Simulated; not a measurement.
## BAs (F-43m): largest Born charge in size, a third of the trace against strain, fitted and tested on a withheld row

System: BAs (F-43m), 1 B and 1 As in the cell. From the study “BAs (F-43m) under uniaxial strain along [001]”.

Method: DFT LDA, scalar-relativistic, plane waves, PAW; PAW set soft_1. Settings shared by all rows: cutoff 420 eV. The PAW files were made for PBE; the program adapts parts of them to the functional of the run, but their partial waves stay those of PBE, an approximation that was not tested in this session. Only the zone centre was solved, so an instability at another wavevector cannot show here.

Stress is positive in compression; energies are extrapolated to zero smearing, and E0 is that at rest; the edges not held and the atoms are relaxed in each cell.

Computed values, one withheld:

```
strain (%)  largest Born charge in size, a third of the trace (e)
        -4                                                 0.5946
        -3                                                 0.5829
        -2                                                 0.5697
        -1                                                 0.5551
         0                                                 0.5392
         1                                                 0.5216
         2                                                 0.5024
         3                                                      ?
         4                                                 0.4607
```

Q: Choose a law, fit it, and give the withheld largest Born charge in size, a third of the trace (strain = 3 %).

**Law.** No simple law fixes how Z* follows the strain; it is smooth while the state stays the same, so a cubic is fitted. In symbols, Z* = c0 + c1 x + c2 x² + c3 x³, x in %, with largest Born charge in size, a third of the trace in e.

**Fit.** Least squares on 8 rows gives c0 = 0.539038, c1 = -0.016819, c2 = -7.1425e-4 and c3 = 5.1037e-6.

```
strain (%)  computed      fit  computed − fit
        -4    0.5946  0.59456         0.00004
        -3    0.5829  0.58293        -0.00003
        -2    0.5697  0.56978        -0.00008
        -1    0.5551  0.55514        -0.00004
         0    0.5392  0.53904         0.00016
         1    0.5216  0.52151         0.00009
         2    0.5024  0.50258        -0.00018
         4    0.4607  0.46066         0.00004
```

At zero strain Z* changes by -3.12 % for each percent of strain.

**Prediction.** At strain = 3 % the law predicts 0.48229 e. The computed value is 0.4821 e, 0.00019 below the prediction (under 0.1 % of it). The row lies between fitted rows, so this is an interpolation. The miss is 1.9 times the rms residual of the fit, 0.00010.

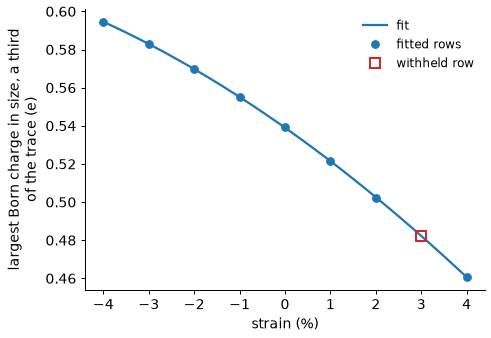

The rows, the fitted law and the withheld row.

Wall times in the study that this comes from, which may hold more runs than are used here (LDA, BAs, 2 atoms, cutoff 420 eV), all on 4 threads of Arm Neoverse V2, shared host:

| run | k-mesh | runs | wall time |
| --- | --- | --- | --- |
| cell relaxation | 10×10×10 | 1 | 2.3 s |
| cell relaxation | 12×12×12 | 9 | 2.1 to 6.2 s each |
| DFPT phonons | 12×12×12 | 9 | 18 to 62 s each |

[Logs are printed without paths, hosts, clocks, repeated set-up lines and the standing remarks that a program may print on its own settings, such as how far it seeks lower states.]

[Hosts, paths, dates, database ids (printed as entryN), source tags and the programs' standing remarks are cut or masked in the printed files.]
